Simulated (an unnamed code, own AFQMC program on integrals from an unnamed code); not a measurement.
# CHAlGa (doublet): quantum Monte Carlo beside coupled cluster at distance C2–Ga3 = 1.908 Å, cc-pVDZ, part 2 of 2

unnamed code, Gaussian basis, and an in-house AFQMC program on its integrals; all values are calculated; cc-pVDZ, frozen cores. Earlier steps stand in the parts before.

### 9 CCSDT(Q) on UHF

Input file in.yaml:

```yaml
crystal:
  periodic: [false, false, false]
  atoms:
    - {symbol: Al, position_ang: [0.000000, -0.223190, 2.288777]}
    - {symbol: C, position_ang: [0.000000, 0.756460, 0.702219]}
    - {symbol: Ga, position_ang: [0.000000, -0.070755, -1.016840]}
    - {symbol: H, position_ang: [0.000000, 1.854907, 0.702710]}
basis:
  gaussian: {orbitals: cc-pVDZ}
magnetization: {spin_polarized: true, initial_magnetization: 1}
correlation: {method: ccsdt_q, electrons: outside_noble_gas}
```

Launch:

```sh
> dft run in.yaml --threads 1 --pin off --events-out ev --progress --plain --max-ram 1382MiB
```

The log of the run:

```text
Functional definition: HF
  name "HF"
  cite "Fock, Z. Phys. 61, 126 (1930) doi:10.1007/BF01340294"
  parent pbe
  exchange = exact_x
  correlation = 0
1258 factors; integrals over basis functions are off by at most 2.1e-7 eV
mean field evaluation 1: about -59955.7460 eV, gradient 2.5e1 eV
mean field evaluation 2: about -59955.7732 eV, gradient 2.5e1 eV
mean field evaluation 4: about -59959.9126 eV, gradient 2.3e0 eV
mean field evaluation 8: about -59960.0451 eV, gradient 4.9e-1 eV
mean field evaluation 16: about -59960.0885 eV, gradient 3.7e-6 eV
mean field evaluation 32: about -59960.3525 eV, gradient 2.8e-4 eV
mean field evaluation 64: about -59960.0885 eV, gradient 1.8e-3 eV
mean field evaluation 96: about -59960.2685 eV, gradient 7.7e-1 eV
mean field evaluation 128: about -59960.0885 eV, gradient 1.5e-3 eV
mean field evaluation 160: about -59959.8786 eV, gradient 8.7e-1 eV
mean field evaluation 192: about -59959.5939 eV, gradient 3.6e0 eV
mean field evaluation 224: about -59956.8160 eV, gradient 1.2e1 eV
mean field evaluation 256: about -59960.1894 eV, gradient 1.2e0 eV
mean field evaluation 288: about -59960.3503 eV, gradient 7.3e-2 eV
mean field evaluation 320: about -59958.2187 eV, gradient 4.5e-1 eV
mean field evaluation 352: about -59958.1939 eV, gradient 2.5e0 eV
mean field evaluation 384: about -59958.0583 eV, gradient 9.1e-1 eV
mean field evaluation 416: about -59957.1603 eV, gradient 6.5e-1 eV
mean field evaluation 448: about -59954.0958 eV, gradient 1.3e1 eV
mean field evaluation 480: about -59958.0959 eV, gradient 1.6e-1 eV
mean field evaluation 512: about -59958.2160 eV, gradient 9.0e-3 eV
mean field evaluation 544: about -59957.1543 eV, gradient 2.2e0 eV
mean field evaluation 576: about -59957.0701 eV, gradient 2.2e-1 eV
mean field evaluation 608: about -59957.1038 eV, gradient 6.4e-2 eV
mean field evaluation 640: about -59956.7706 eV, gradient 9.0e-3 eV
mean field evaluation 672: about -59956.7879 eV, gradient 1.1e-3 eV
mean field evaluation 704: about -59956.6692 eV, gradient 8.3e-2 eV
mean field evaluation 736: about -59956.5652 eV, gradient 7.3e-1 eV
mean field evaluation 768: about -59956.5483 eV, gradient 2.5e-2 eV
mean field evaluation 800: about -59956.2936 eV, gradient 1.7e-2 eV
mean field evaluation 832: about -59955.8222 eV, gradient 2.1e-2 eV
mean field evaluation 864: about -59955.7874 eV, gradient 4.1e-2 eV
mean field evaluation 896: about -59954.9574 eV, gradient 1.4e-1 eV
mean field evaluation 928: about -59955.5439 eV, gradient 2.2e-3 eV
mean field evaluation 960: about -59955.5699 eV, gradient 3.2e-1 eV
mean field evaluation 992: about -59955.1827 eV, gradient 4.3e0 eV
mean field evaluation 1024: about -59959.9831 eV, gradient 5.4e0 eV
mean field evaluation 1056: about -59958.0266 eV, gradient 2.1e0 eV
mean field evaluation 1088: about -59958.2542 eV, gradient 2.6e-1 eV
mean field evaluation 1120: about -59958.0858 eV, gradient 3.0e-2 eV
mean field evaluation 1152: about -59957.0869 eV, gradient 1.7e-1 eV
mean field evaluation 1184: about -59958.3717 eV, gradient 9.0e-1 eV
mean field evaluation 1216: about -59956.7607 eV, gradient 2.6e-1 eV
mean field evaluation 1248: about -59956.7876 eV, gradient 4.5e-2 eV
mean field evaluation 1280: about -59957.1046 eV, gradient 2.5e-3 eV
mean field evaluation 1312: about -59956.8413 eV, gradient 3.7e-3 eV
mean field evaluation 1344: about -59957.4269 eV, gradient 6.3e-3 eV
mean field evaluation 1376: about -59956.1602 eV, gradient 6.5e0 eV
mean field evaluation 1408: about -59960.0740 eV, gradient 3.2e-1 eV
mean field evaluation 1440: about -59958.0967 eV, gradient 9.6e-2 eV
mean field evaluation 1472: about -59958.4305 eV, gradient 4.8e-2 eV
mean field evaluation 1504: about -59958.2160 eV, gradient 7.9e-3 eV
mean field evaluation 1536: about -59956.8949 eV, gradient 2.8e0 eV
mean field evaluation 1568: about -59957.4170 eV, gradient 2.6e0 eV
mean field evaluation 1600: about -59957.4269 eV, gradient 6.3e-4 eV
mean field evaluation 1632: about -59954.7673 eV, gradient 1.8e1 eV
mean field evaluation 1664: about -59954.0708 eV, gradient 1.3e1 eV
mean field evaluation 1696: about -59958.2160 eV, gradient 8.7e-5 eV
mean field -59960.35246446 eV, -2203.5023104823 hartree, gradient 3.0e-6 eV, S^2 1.066423; 27 other end points of the search recorded, 0 dependent functions left out
determinant -59960.35246446 eV, -2203.5023104823 hartree, with singles and doubles -59966.83297613 eV, -2203.7404648935 hartree
determinant -59960.28715944 eV, -2203.4999105670 hartree, with singles and doubles -59966.73933990 eV, -2203.7370238254 hartree
determinant -59960.27635563 eV, -2203.4995135344 hartree, with singles and doubles -59966.74731841 eV, -2203.7373170304 hartree
determinant -59960.08849374 eV, -2203.4926097371 hartree, with singles and doubles -59967.00404887 eV, -2203.7467517006 hartree
determinant -59958.91098463 eV, -2203.4493370757 hartree, with singles and doubles -59964.73378292 eV, -2203.6633209660 hartree
determinant -59958.71972661 eV, -2203.4423084730 hartree, with singles and doubles -59964.64531656 eV, -2203.6600698871 hartree
determinant -59958.43059811 eV, -2203.4316831966 hartree, with singles and doubles -59965.55618270 eV, -2203.6935436004 hartree
determinant -59958.21602044 eV, -2203.4237976128 hartree, with singles and doubles -59964.53129305 eV, -2203.6558796004 hartree
determinant -59958.09737201 eV, -2203.4194373633 hartree, with singles and doubles -59964.64782309 eV, -2203.6601620006 hartree
determinant -59958.08595388 eV, -2203.4190177548 hartree, with singles and doubles -59964.39875065 eV, -2203.6510087569 hartree
determinant -59958.04786519 eV, -2203.4176180213 hartree, with singles and doubles -59964.39054744 eV, -2203.6507072947 hartree
determinant -59957.47344993 eV, -2203.3965086498 hartree, with singles and doubles -59963.90363648 eV, -2203.6328136471 hartree
determinant -59957.42694741 eV, -2203.3947997138 hartree, with singles and doubles -59964.08491031 eV, -2203.6394753375 hartree
determinant -59957.29444853 eV, -2203.3899304695 hartree, with singles and doubles -59963.78040783 eV, -2203.6282850775 hartree
determinant -59957.10461699 eV, -2203.3829542894 hartree, with singles and doubles -59963.72368014 eV, -2203.6262003735 hartree
determinant -59957.09727577 eV, -2203.3826845044 hartree, with singles and doubles -59964.01105265 eV, -2203.6367611184 hartree
determinant -59960.35246446 eV, -2203.5023104823 hartree, with singles and doubles -59966.93656197 eV, -2203.7442716030 hartree
determinant -59960.28715944 eV, -2203.4999105670 hartree, with singles and doubles -59966.74557645 eV, -2203.7372530146 hartree
determinant -59960.27635563 eV, -2203.4995135344 hartree, with singles and doubles -59966.74786764 eV, -2203.7373372142 hartree
determinant -59960.08849374 eV, -2203.4926097371 hartree, with singles and doubles -59967.00837019 eV, -2203.7469105065 hartree
20 core orbitals not correlated: weight in the atoms' cores, before any rotation towards them, 0.993 or more for the frozen orbitals, at most 0.006 for the correlated occupied ones
reference -59960.08849374 eV, -2203.4926097371 hartree; 6, 5 occupied and 38, 39 virtual orbitals, 1258 factors
second order -5.96191268 eV of doubles, -0.00000000 eV of singles
cycle   1  -6.37927416 eV  change   -4.2e-1 eV  update   1.3e-1
cycle   2  -6.89320343 eV  change   -5.1e-1 eV  update   7.1e-2
cycle   3  -7.30551965 eV  change   -4.1e-1 eV  update   4.9e-2
cycle   4  -7.29313922 eV  change    1.2e-2 eV  update   2.5e-2
cycle   5  -7.30511109 eV  change   -1.2e-2 eV  update   1.8e-2
cycle   6  -7.34226478 eV  change   -3.7e-2 eV  update   8.1e-3
cycle   7  -7.33921159 eV  change    3.1e-3 eV  update   4.5e-3
cycle   8  -7.33616379 eV  change    3.0e-3 eV  update   2.8e-3
cycle   9  -7.34058007 eV  change   -4.4e-3 eV  update   1.8e-3
cycle  10  -7.33938044 eV  change    1.2e-3 eV  update   1.1e-3
cycle  11  -7.33982671 eV  change   -4.5e-4 eV  update   7.4e-4
cycle  12  -7.34034674 eV  change   -5.2e-4 eV  update   4.3e-4
cycle  13  -7.34034659 eV  change    1.6e-7 eV  update   3.0e-4
cycle  14  -7.34068504 eV  change   -3.4e-4 eV  update   1.8e-4
cycle  15  -7.34073665 eV  change   -5.2e-5 eV  update   1.2e-4
cycle  16  -7.34068059 eV  change    5.6e-5 eV  update   8.4e-5
cycle  17  -7.34065530 eV  change    2.5e-5 eV  update   5.4e-5
cycle  18  -7.34062382 eV  change    3.1e-5 eV  update   3.3e-5
cycle  19  -7.34060855 eV  change    1.5e-5 eV  update   2.1e-5
cycle  20  -7.34062004 eV  change   -1.1e-5 eV  update   1.3e-5
cycle  21  -7.34062912 eV  change   -9.1e-6 eV  update   8.5e-6
cycle  22  -7.34063080 eV  change   -1.7e-6 eV  update   5.5e-6
cycle  23  -7.34063490 eV  change   -4.1e-6 eV  update   3.5e-6
cycle  24  -7.34063640 eV  change   -1.5e-6 eV  update   2.5e-6
cycle  25  -7.34063708 eV  change   -6.8e-7 eV  update   1.6e-6
cycle  26  -7.34063787 eV  change   -7.9e-7 eV  update   1.1e-6
perturbative correction -0.04440262 eV, -0.0016317663 hartree
Total energy: -59967.47353423 eV, -2203.7640049697 hartree
```

It took 99 s on 1 thread of Intel Xeon Platinum 8488C (Sapphire Rapids), shared host; peak memory 0.51 GiB.

From the report: ⟨S²⟩ of the determinant 0.961 (pure doublet: 0.75); correlation -7.3850 eV; T1 0.057; largest double amplitude 0.11.

### 10 Phaseless AFQMC, CISD trial on UHF

It reads the integrals that the CCSD(T) run on this determinant wrote.

Launch:

```sh
> afqmc ham --method phaseless --trial cisd --walkers 60 --populations 1 --least-time 40 --time-step 0.005 --steps-per-block 50 --equilibration-blocks 28 --max-blocks 300 --target-error 0.0004 --factor-cut 1e-05 --start spin_pure --seed 7125 --release-times 0.24,0.51,0.99,1.62,2.4 --release-step 0.03 --release-every 4 --taylor-order 6
```

The log of the run:

```text
orbitals 44  electrons 6 5  factors 358 of 683
reference energy -2203.49260444 Eh
CCSD correlation -0.25430032 Eh in 17 cycles, weight of the determinant in the CISD state 0.7837
energy of the start -2203.732997 Eh
 block  time / (1/Eh)  mean weight  energy / Eh
     1     0.250  1.0006  -2203.735512
     2     0.500  1.0008  -2203.741709
     3     0.750  1.0005  -2203.743143
     4     1.000  1.0015  -2203.744447
     5     1.250  0.9983  -2203.746952
     6     1.500  1.0011  -2203.746803
     7     1.750  1.0001  -2203.746977
     8     2.000  0.9987  -2203.746337
     9     2.250  0.9986  -2203.746717
    10     2.500  1.0002  -2203.754400
    17     4.250  0.9987  -2203.759738
    25     6.250  1.0033  -2203.756897
    33     8.250  0.9985  -2203.757733
    41    10.250  0.9999  -2203.766866
    49    12.250  1.0016  -2203.762855
    57    14.250  1.0033  -2203.756969
    65    16.250  1.0000  -2203.765631
    73    18.250  1.0026  -2203.762774
    81    20.250  1.0004  -2203.764226
    89    22.250  0.9984  -2203.774250
    97    24.250  0.9978  -2203.752826
   105    26.250  0.9976  -2203.757256
   113    28.250  0.9995  -2203.751668
   121    30.250  1.0005  -2203.759127
   129    32.250  0.9991  -2203.753172
   137    34.250  1.0001  -2203.755940
   145    36.250  1.0007  -2203.784565
   153    38.250  0.9988  -2203.771717
   161    40.250  0.9994  -2203.760359
   169    42.250  0.9989  -2203.760823
   177    44.250  1.0003  -2203.767515
   185    46.250  1.0003  -2203.760203
   193    48.250  0.9998  -2203.761062
   201    50.250  0.9997  -2203.766167
   209    52.250  0.9994  -2203.753618
   217    54.250  1.0016  -2203.754135
   225    56.250  1.0014  -2203.767036
   233    58.250  0.9997  -2203.752464
   241    60.250  1.0014  -2203.761164
   249    62.250  1.0001  -2203.760203
   257    64.250  0.9990  -2203.756012
   265    66.250  0.9998  -2203.767721
   273    68.250  0.9985  -2203.758827
   281    70.250  1.0010  -2203.769289
   289    72.250  0.9994  -2203.760277
   297    74.250  0.9995  -2203.770521
   305    76.250  0.9997  -2203.758282
   313    78.250  1.0007  -2203.756575
   321    80.250  1.0008  -2203.753655
blocks merged  error / Eh  count
     1  0.000474  300
     2  0.000610  150
     4  0.000723  75
     8  0.000838  37
    16  0.000896  18
    32  0.001193  9
released: time / (1/Eh)  energy / Eh  error  mean overlap
  0.24  -2203.761898  0.000806  0.9898
  0.51  -2203.762013  0.000827  0.9922
  0.99  -2203.762345  0.000718  0.9905
  1.62  -2203.762098  0.000868  0.9991
  2.40  -2203.763116  0.001090  0.9920
energy -2203.761926 +/- 0.000896 Eh
```

Energy -59967.4170 ± 0.0244 eV. Caveats: constraint bias not in the error; error above the target. The error still grows with block length (0.0228 to 0.0325 eV), so the bar may be too small.

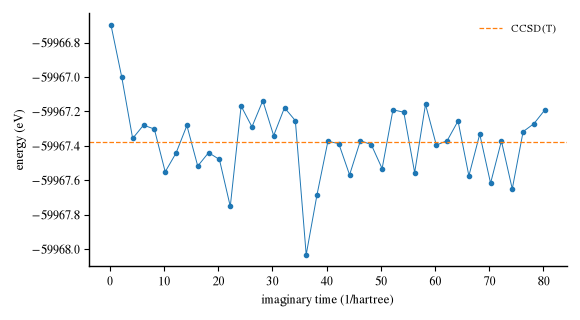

Block energies along the walk.

### 11 Phaseless AFQMC, single-determinant trial on UHF

It reads the integrals that the CCSD(T) run on this determinant wrote.

Launch:

```sh
> afqmc ham --method phaseless --trial hf --walkers 120 --populations 1 --least-time 40 --time-step 0.005 --steps-per-block 20 --equilibration-blocks 112 --max-blocks 600 --target-error 0.0012000000000000001 --factor-cut 1e-05 --start spin_pure --seed 1093 --taylor-order 6
```

The log of the run:

```text
orbitals 44  electrons 6 5  factors 358 of 683
reference energy -2203.49260444 Eh
CCSD correlation -0.25430032 Eh in 17 cycles, weight of the determinant in the CISD state 0.7837
energy of the start -2203.495936 Eh
 block  time / (1/Eh)  mean weight  energy / Eh
     1     0.100  1.0014  -2203.538017
     2     0.200  1.0001  -2203.571319
     3     0.300  1.0021  -2203.598290
     4     0.400  1.0016  -2203.638795
     5     0.500  1.0006  -2203.654328
     6     0.600  1.0014  -2203.659439
     7     0.700  1.0011  -2203.670458
     8     0.800  0.9999  -2203.693541
     9     0.900  1.0026  -2203.692817
    10     1.000  0.9991  -2203.704367
    18     1.800  1.0008  -2203.728969
    35     3.500  1.0009  -2203.775264
    52     5.200  1.0011  -2203.817584
    69     6.900  0.9985  -2203.766985
    86     8.600  1.0010  -2203.751667
   103    10.300  0.9995  -2203.738144
   120    12.000  0.9997  -2203.767626
   137    13.700  0.9994  -2203.764161
   154    15.400  0.9997  -2203.761916
   171    17.100  1.0010  -2203.777871
   188    18.800  0.9989  -2203.751781
   205    20.500  1.0013  -2203.786150
   222    22.200  1.0011  -2203.752192
   239    23.900  1.0005  -2203.770098
   256    25.600  1.0024  -2203.739107
   273    27.300  0.9986  -2203.782768
   290    29.000  1.0013  -2203.774756
   307    30.700  0.9995  -2203.748778
   324    32.400  1.0005  -2203.771942
   341    34.100  1.0000  -2203.748604
   358    35.800  1.0005  -2203.782881
   375    37.500  0.9992  -2203.772427
   392    39.200  1.0004  -2203.737344
   409    40.900  0.9990  -2203.737524
   426    42.600  0.9997  -2203.733536
   443    44.300  1.0003  -2203.769963
   460    46.000  1.0009  -2203.771009
   477    47.700  0.9998  -2203.774144
   494    49.400  0.9995  -2203.762460
   511    51.100  0.9999  -2203.782544
   528    52.800  0.9999  -2203.755761
   545    54.500  0.9988  -2203.744601
   562    56.200  1.0011  -2203.768084
   579    57.900  0.9993  -2203.760047
   596    59.600  1.0000  -2203.808644
   613    61.300  1.0000  -2203.747033
   630    63.000  0.9997  -2203.749075
   647    64.700  0.9974  -2203.761458
   664    66.400  0.9990  -2203.741158
   681    68.100  1.0046  -2203.797336
   698    69.800  1.0004  -2203.728087
blocks merged  error / Eh  count
     1  0.000920  600
     2  0.001242  300
     4  0.001634  150
     8  0.002142  75
    16  0.002618  37
    32  0.002745  18
    64  0.002916  9
energy -2203.761030 +/- 0.002745 Eh
```

Energy -59967.3926 ± 0.0747 eV. Caveats: constraint bias not in the error; error above the target.

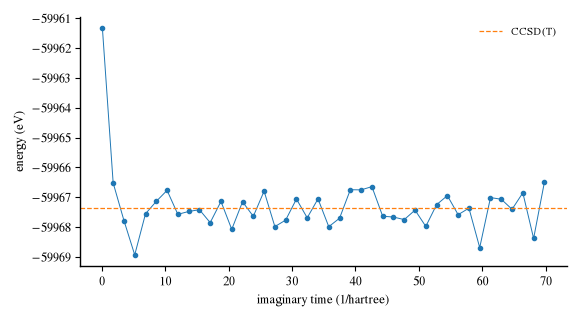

Block energies along the walk.

### 12 Free-projection AFQMC, CISD trial on UHF

It reads the integrals that the CCSD(T) run on this determinant wrote.

Launch:

```sh
> afqmc ham --method free --trial cisd --walkers 60 --time-step 0.03 --max-blocks 80 --target-error 0.0004 --factor-cut 1e-05 --seed 6763 --times 0,0.21,0.42,0.81,1.2,1.8,2.4,3 --taylor-order 8
```

The log of the run:

```text
orbitals 44  electrons 6 5  factors 358 of 683
reference energy -2203.49260444 Eh
CCSD correlation -0.25430032 Eh in 17 cycles, weight of the determinant in the CISD state 0.7837
repeat  energy at the last time / Eh  error
    10  -2203.763988  0.002093
    20  -2203.764237  0.001940
    30  -2203.763449  0.001749
    40  -2203.762844  0.001512
    50  -2203.763435  0.001422
    60  -2203.763599  0.001254
    70  -2203.763299  0.001118
    80  -2203.762933  0.001034
time / (1/Eh)  energy / Eh  error  mean overlap
  0.00  -2203.747257  0.000372  1.2769
  0.21  -2203.752260  0.000413  1.2824
  0.42  -2203.755767  0.000423  1.2833
  0.81  -2203.759133  0.000501  1.2766
  1.20  -2203.761052  0.000584  1.2753
  1.80  -2203.761753  0.000678  1.2774
  2.40  -2203.762624  0.000767  1.2873
  3.00  -2203.762933  0.001034  1.2746
energy -2203.762933 +/- 0.001034 Eh
```

Hardware: 1 thread of Intel Xeon Platinum 8488C (Sapphire Rapids), shared host.

Energy -59967.4444 ± 0.0281 eV. Caveats: remainder of the start not in the error; start is not spin pure; error above the target.

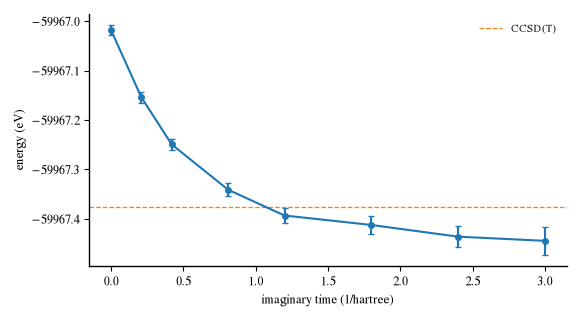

Energy against projection time, with error bars.

### 13 AFQMC on the ladder

On the UHF determinant, counted from CCSDT(Q) (a yardstick, not exact):

| level | energy (eV) | from CCSDT(Q) (kJ/mol) | statistical error (kJ/mol) |
| --- | --- | --- | --- |
| HF | -59960.0883 | +712.6 |  |
| MP2 | -59966.0502 | +137.3 |  |
| CCSD | -59967.0082 | +44.9 |  |
| CCSD(T) | -59967.3765 | +9.4 |  |
| CCSDT(Q) | -59967.4735 | 0.0 |  |
| Phaseless AFQMC, CISD trial, step 0.005, 60 walkers | -59967.4170 | +5.5 | 2.4 |
| Phaseless AFQMC, single-determinant trial, step 0.005, 120 walkers | -59967.3926 | +7.8 | 7.2 |
| Free-projection AFQMC, CISD trial, step 0.03, 60 walkers | -59967.4444 | +2.8 | 2.7 |

The functionals' totals stand on their own zeros and serve differences with other points: PBE -60011.790 eV; r2SCAN -60022.888 eV; PBE0 -60013.346 eV; B3LYP -60026.699 eV; wB97M-V -60020.975 eV; B2PLYP -60008.964 eV.

### 14 Results

This closing draws on all 2 parts.

```
                                                      quantity              value
                                  CCSD(T) on UHF from CCSDT(Q)        +9.4 kJ/mol
              Phaseless AFQMC, CISD trial on UHF from CCSDT(Q)  +5.5 ± 2.4 kJ/mol
Phaseless AFQMC, single-determinant trial on UHF from CCSDT(Q)  +7.8 ± 7.2 kJ/mol
        Free-projection AFQMC, CISD trial on UHF from CCSDT(Q)  +2.8 ± 2.7 kJ/mol
```

**Reading.** On UHF the phaseless walk with the CISD trial lies +5.5 kJ/mol from CCSDT(Q), within three error bars. Free projection has no constraint; at the last time it gives +2.8 ± 2.7 kJ/mol, and from a start that isn't spin pure other spins can mix in. Error bars are statistical and leave out the constraint, the time step and what remains of the start.
